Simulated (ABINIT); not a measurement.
**Quasiparticle gap of BAs (F-43m) in ABINIT**

Wanted: ground state, empty states, screening and self-energy for BAs (F-43m).

Program: ABINIT 10.8.3. Level of theory: LDA and many-body steps on it, plane waves. Results are calculated unless marked as measured.

**What was measured.**

- Gap 2.02 eV: indirect gap from square root of absorption coefficient, average of three samples; transmission and reflection spectroscopy; 300 K; bulk crystal (CVT-grown platelets about 10 um thick) (“Optical properties of cubic boron arsenide”, 2019, arxiv:1911.04914).

- Gap 4.12 eV: direct gap from square of absorption coefficient, average of two samples; spectroscopic ellipsometry; 300 K; bulk crystal (CVT-grown opaque bulk crystals) (“Optical properties of cubic boron arsenide”, 2019, arxiv:1911.04914).

- Gap 1.82 eV: indirect optical gap from absorption edge; UV-visible absorption; 300 K; bulk crystal (single crystal grown by chemical vapor transport) (“Basic Physical Properties of Cubic Boron Arsenide”, 2019, arxiv:1911.11281).

## 1. The structure

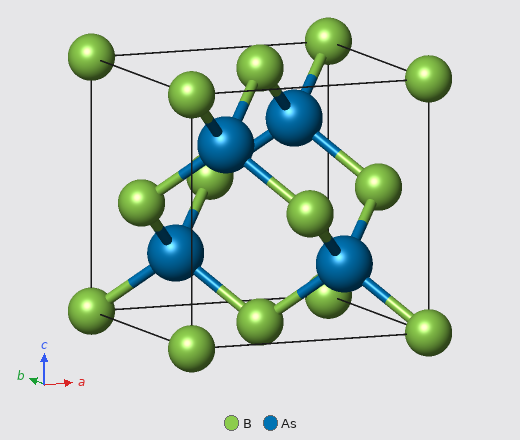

The cell as given, slightly off an axis (boron green, arsenic blue). This picture shows the conventional cell, with its axes. Bonds to atoms that aren't drawn are left out. Some periodic images of atoms are drawn too.

The cell and positions come from the Crystallography Open Database and are kept as given unless a step says otherwise.

## 2. Ground state

This step: ABINIT 10.8.3; DFT, LDA, plane waves, norm-conserving pseudopotentials.

The ground-state density comes first.

Contents of run.abi:

```
acell 3*1.0 Angstrom
rprim 
  -0.000000000000 2.388500000000 2.388500000000
  2.388500000000 -0.000000000000 2.388500000000
  2.388500000000 2.388500000000 -0.000000000000
ntypat 2
znucl 5 33
natom 2
typat 1 2
xred 
  0.000000000000 0.000000000000 0.000000000000
  0.250000000000 0.250000000000 0.250000000000
pp_dirpath "pseudos"
pseudos "B.upf, As.upf"
ecut 44
ngkpt 8 8 8
nshiftk 1
shiftk 0 0 0
kptopt 1
chksymbreak 0
nband 18
occopt 1
tolvrs 1e-10
nstep 60
prtwf 0
indata_prefix "in"
outdata_prefix "out"
tmpdata_prefix "tmp"
```

On the command line:

```
$ OMP_NUM_THREADS=1 mpirun -n 4 abinit run.abi > log
```

Numbers of over 12 decimals in the logs are rounded to 6 here.

Log:

```text
.Version 10.8.3 of ABINIT. v10.8.2 released Aug 2026.

 Symmetries : space group F-4 3 m (#216); Bravais cF (face-center cubic)
================================================================================
 Values of the parameters that define the memory need of the present run
     intxc =       0    ionmov =       0      iscf =       7    lmnmax =       6
     lnmax =       6     mgfft =      40  mpssoang =       3    mqgrid =    3001
     natom =       2  nloc_mem =       1    nspden =       1   nspinor =       1
    nsppol =       1      nsym =      24    n1xccc =    2501    ntypat =       2
    occopt =       1   xclevel =       1
-    mband =          18        mffmem =           1         mkmem =           8
       mpw =        2601          nfft =       64000          nkpt =          29
================================================================================
  Rough estimation (10% accuracy) of disk space for files :
================================================================================

--------------------------------------------------------------------------------
------------- Echo of variables that govern the present computation ------------
--------------------------------------------------------------------------------
 -outvars: echo values of preprocessed input variables --------
            acell      1.8897261259E+00  1.8897261259E+00  1.8897261259E+00 Bohr

      chksymbreak           0
             ecut      4.40000000E+01 Hartree
-          fftalg         312

              ixc       -1012
              kpt      0.00000000E+00  0.00000000E+00  0.00000000E+00
                       1.25000000E-01  0.00000000E+00  0.00000000E+00
                       2.50000000E-01  0.00000000E+00  0.00000000E+00
                       3.75000000E-01  0.00000000E+00  0.00000000E+00
                       5.00000000E-01  0.00000000E+00  0.00000000E+00
                       1.25000000E-01  1.25000000E-01  0.00000000E+00
                       2.50000000E-01  1.25000000E-01  0.00000000E+00
                       3.75000000E-01  1.25000000E-01  0.00000000E+00
                       5.00000000E-01  1.25000000E-01  0.00000000E+00
   [... 18 further rows ...]
                      -3.75000000E-01  5.00000000E-01  1.25000000E-01
                      -2.50000000E-01  5.00000000E-01  2.50000000E-01
         kptrlatt        8    0    0      0    8    0      0    0    8
          kptrlen      5.10656775E+01
P           mkmem           8
            natom           2
            nband          18
            ngfft          40      40      40
             nkpt          29
            nstep          60
             nsym          24
           ntypat           2
              occ      2.000000  2.000000  2.000000  2.000000  2.000000  2.000000
                       2.000000  2.000000  2.000000  2.000000  2.000000  2.000000
                       2.000000  0.000000  0.000000  0.000000  0.000000  0.000000
            prtwf           0
            rprim     -0.0000000000E+00  2.3885000000E+00  2.3885000000E+00
[...]
spgroup         216

           tolvrs      1.00000000E-10

             xred      0.0000000000E+00  0.0000000000E+00  0.0000000000E+00
[...]
znucl        5.00000   33.00000

================================================================================

 chkinp: Checking input parameters for consistency.

================================================================================
== DATASET  1 ==================================================================
-   mpi_nproc: 4, omp_nthreads: 1 (-1 if OMP is not activated)

--- !DatasetInfo
iteration_state: {dtset: 1, }
dimensions: {natom: 2, nkpt: 29, mband: 18, nsppol: 1, nspinor: 1, nspden: 1, mpw: 2601, }
cutoff_energies: {ecut:  44.0, pawecutdg:  -1.0, }
electrons: {nelect:   2.60000000E+01, charge:   0.00000000E+00, occopt:   1.00000000E+00, tsmear:   1.00000000E-02, }

 Real(R)+Recip(G) space primitive vectors, cartesian coordinates (Bohr,Bohr^-1):
 R(1)=  0.0000000  4.5136109  4.5136109  G(1)= -0.1107761  0.1107761  0.1107761
 R(2)=  4.5136109  0.0000000  4.5136109  G(2)=  0.1107761 -0.1107761  0.1107761
 R(3)=  4.5136109  4.5136109  0.0000000  G(3)=  0.1107761  0.1107761 -0.1107761
 Unit cell volume ucvol=  1.8390873E+02 bohr^3
 Angles (23,13,12)=  6.00000000E+01  6.00000000E+01  6.00000000E+01 degrees

 getcut: wavevector=  0.0000  0.0000  0.0000  ngfft=  40  40  40
         ecut(hartree)=     44.000   => boxcut(ratio)=   2.09860

--- Pseudopotential description ------------------------------------------------
- B Generated using ONCVPSP code by D. R. Hamann
-  5.00000   3.00000  180309                  znucl, zion, pspdat
12 -1012 1 -1 1498                            pspcod,pspxc,lmax,lloc,mmax
     nproj     2     2     0
  pspatm : epsatm=    3.19369156
         --- l  ekb(1:nproj) -->
[...]
pspatm: atomic psp has been read  and splines computed

- As Generated using ONCVPSP code by D. R. Hamann
- 33.00000  23.00000  180309                  znucl, zion, pspdat
12 -1012 2 -1 1326                            pspcod,pspxc,lmax,lloc,mmax
     nproj     2     2     2
  pspatm : epsatm=   24.70505022
         --- l  ekb(1:nproj) -->
[...]
2  -10.058836   -4.332574
 pspatm: atomic psp has been read  and splines computed

   7.25367286E+02                                ecore*ucvol(ha*bohr**3)
--------------------------------------------------------------------------------

_setup2: Arith. and geom. avg. npw (full set) are    2564.154    2564.133

================================================================================

--- !BeginCycle
iteration_state: {dtset: 1, }
solver: {iscf: 7, nstep: 60, nline: 4, wfoptalg: 0, }
tolerances: {tolvrs: 1.00E-10, }

     iter   Etot(hartree)      deltaE(h)  residm     vres2
 ETOT  1  -310.39078290113    -3.104E+02 1.456E+00 2.223E+02
 ETOT  2  -311.26520774852    -8.744E-01 1.832E-02 9.896E+01
 ETOT  3  -311.27731079672    -1.210E-02 2.657E-03 1.541E+00
 ETOT  4  -311.27742436277    -1.136E-04 1.834E-03 7.389E-02
 ETOT  5  -311.27745571621    -3.135E-05 5.148E-04 1.516E-02
 ETOT  6  -311.27745697790    -1.262E-06 8.442E-04 1.700E-03
 ETOT  7  -311.27745711881    -1.409E-07 2.333E-04 1.328E-05
 ETOT  8  -311.27745712001    -1.191E-09 7.202E-04 4.390E-09
 ETOT  9  -311.27745712001    -3.126E-12 1.782E-04 3.220E-10
 ETOT 10  -311.27745712000     1.273E-11 4.180E-04 2.736E-13

 At SCF step   10       vres2   =  2.74E-13 < tolvrs=  1.00E-10 =>converged.

 Cartesian components of stress tensor (hartree/bohr^3)
  sigma(1 1)=  5.62774196E-04  sigma(3 2)=  0.00000000E+00
  sigma(2 2)=  5.62774196E-04  sigma(3 1)=  0.00000000E+00
  sigma(3 3)=  5.62774196E-04  sigma(2 1)=  0.00000000E+00

--- !ResultsGS
iteration_state: {dtset: 1, }
comment   : Summary of ground state results
lattice_vectors:
- [ -0.0000000,   4.5136109,   4.5136109, ]
- [  4.5136109,  -0.0000000,   4.5136109, ]
- [  4.5136109,   4.5136109,  -0.0000000, ]
lattice_lengths: [   6.38321,    6.38321,    6.38321, ]
lattice_angles: [ 60.000,  60.000,  60.000, ] # degrees, (23, 13, 12)
lattice_volume:   1.8390873E+02
convergence: {deltae:  1.273E-11, res2:  2.736E-13, residm:  4.180E-04, diffor: null, }
etotal    :  -3.11277457E+02
entropy   :   0.00000000E+00
fermie    :   2.85306864E-01
cartesian_stress_tensor: # hartree/bohr^3
- [  5.62774196E-04,   0.00000000E+00,   0.00000000E+00, ]
- [  0.00000000E+00,   5.62774196E-04,   0.00000000E+00, ]
- [  0.00000000E+00,   0.00000000E+00,   5.62774196E-04, ]
pressure_GPa:  -1.6557E+01
xred      :
- [  0.0000E+00,   0.0000E+00,   0.0000E+00,  B]
- [  2.5000E-01,   2.5000E-01,   2.5000E-01, As]
cartesian_forces: # hartree/bohr
- [ -0.00000000E+00,  -0.00000000E+00,  -0.00000000E+00, ]
- [ -0.00000000E+00,  -0.00000000E+00,  -0.00000000E+00, ]
force_length_stats: {min:   0.00000000E+00, max:   0.00000000E+00, mean:   0.00000000E+00, }

 Integrated electronic density in atomic spheres:
 ------------------------------------------------
 Atom  Sphere_radius  Integrated_density
    1        2.00000          2.54971885
    2        2.00000         20.50276107
================================================================================

 ----iterations are completed or convergence reached----

 Mean square residual over all n,k,spin=   11.321E-07; max=  41.805E-05
 reduced coordinates (array xred) for    2 atoms
       0.000000000000      0.000000000000      0.000000000000
       0.250000000000      0.250000000000      0.250000000000
 rms dE/dt=  0.0000E+00; max dE/dt=  0.0000E+00; dE/dt below (all hartree)
    1       0.000000000000      0.000000000000      0.000000000000
    2       0.000000000000      0.000000000000      0.000000000000

 cartesian coordinates (angstrom) at end:
    1      0.000000     0.000000     0.000000
    2      1.194250     1.194250     1.194250

 cartesian forces (hartree/bohr) at end:
    1     -0.000000    -0.000000    -0.000000
    2     -0.000000    -0.000000    -0.000000
 frms,max,avg= 0.0000000E+00 0.0000000E+00   0.000E+00  0.000E+00  0.000E+00 h/b

 cartesian forces (eV/Angstrom) at end:
    1     -0.000000    -0.000000    -0.000000
    2     -0.000000    -0.000000    -0.000000
 frms,max,avg= 0.0000000E+00 0.0000000E+00   0.000E+00  0.000E+00  0.000E+00 e/A
 length scales=  1.889726125908  1.889726125908  1.889726125908 bohr
              =  1.000000000000  1.000000000000  1.000000000000 angstroms
 prteigrs : about to open file out_EIG
 Fermi (or HOMO) energy (hartree) =   0.28531   Average Vxc (hartree)=  -0.42392
 Eigenvalues (hartree) for nkpt=  29  k points:
 kpt#   1, nband= 18, wtk=  0.00195, kpt=  0.0000  0.0000  0.0000 (reduced coord)
  -6.49641   -4.43418   -4.43418   -4.43418   -1.03529   -1.03529   -1.03529   -1.03446
  -1.03446   -0.28054    0.28531    0.28531    0.28531    0.40509    0.40509    0.40509
   0.45588    0.62946
 prteigrs : prtvol=0 or 1, do not print more k-points.

--- !EnergyTerms
iteration_state     : {dtset: 1, }
comment             : Components of total free energy in Hartree
kinetic             :  1.38083154569602E+02
hartree             :  1.24404910506707E+02
xc                  : -3.22178819045225E+01
Ewald energy        : -1.42752833839720E+02
psp_core            :  3.94417004691896E+00
local_psp           : -3.26545445929201E+02
non_local_psp       : -7.61935305697804E+01
total_energy        : -3.11277457119996E+02
total_energy_eV     : -8.47029111535900E+03
band_energy         : -4.95915609117114E+01

 Cartesian components of stress tensor (hartree/bohr^3)
  sigma(1 1)=  5.62774196E-04  sigma(3 2)=  0.00000000E+00
  sigma(2 2)=  5.62774196E-04  sigma(3 1)=  0.00000000E+00
  sigma(3 3)=  5.62774196E-04  sigma(2 1)=  0.00000000E+00

-Cartesian components of stress tensor (GPa)         [Pressure= -1.6557E+01 GPa]
- sigma(1 1)=  1.65573885E+01  sigma(3 2)=  0.00000000E+00
- sigma(2 2)=  1.65573885E+01  sigma(3 1)=  0.00000000E+00
- sigma(3 3)=  1.65573885E+01  sigma(2 1)=  0.00000000E+00

== END DATASET(S) ==============================================================
================================================================================

 -outvars: echo values of variables after computation  --------
           etotal     -3.1127745712E+02
            nband          18
             nkpt          29
          spgroup         216
 [... the other variables as echoed above ...]

 Calculation completed.
```

Elapsed: 16 s, on 4 MPI ranks of Arm Neoverse V1, shared host; peak memory 0.3 GiB; 64 s of CPU time.

This step gave:

```yaml
total_energy: -8470.2911 eV
gap: 1.151 eV
k_of_the_valence_top: 0, 0, 0
k_of_the_conduction_bottom: 0.375, 0.375, 0
least_direct_gap: 3.259 eV
pressure: -16.56 GPa
```

The gap is indirect, with the least direct gap 2.11 eV higher.

The cutoff was set for levels, not for stress, so the pressure can be off by some GPa.

[end of part 1 of 3]

[Paths, hosts, dates, memory and timing lines, banners, echoed tables and standing remarks are left out of the program output.]

[Logs are printed without paths, hosts, clocks, repeated set-up lines and the standing remarks that a program may print on its own settings, such as how far it seeks lower states.]

[Runs of the session that timed out or met a known fault of the program may be left out.]

[Hosts, paths, dates, database ids (printed as entryN), source tags and the programs' standing remarks are cut or masked in the printed files.]

[G0W0 gaps are taken among the corrected bands and points alone; a level outside them can change the order at an edge.]

[Where the unnamed code stands beside ABINIT at settings called matched, ABINIT's density can come from a denser mesh and the files from another edition; pairs whose starting gaps differed by over 0.03 eV were left out, so agreement reads better than it is.]
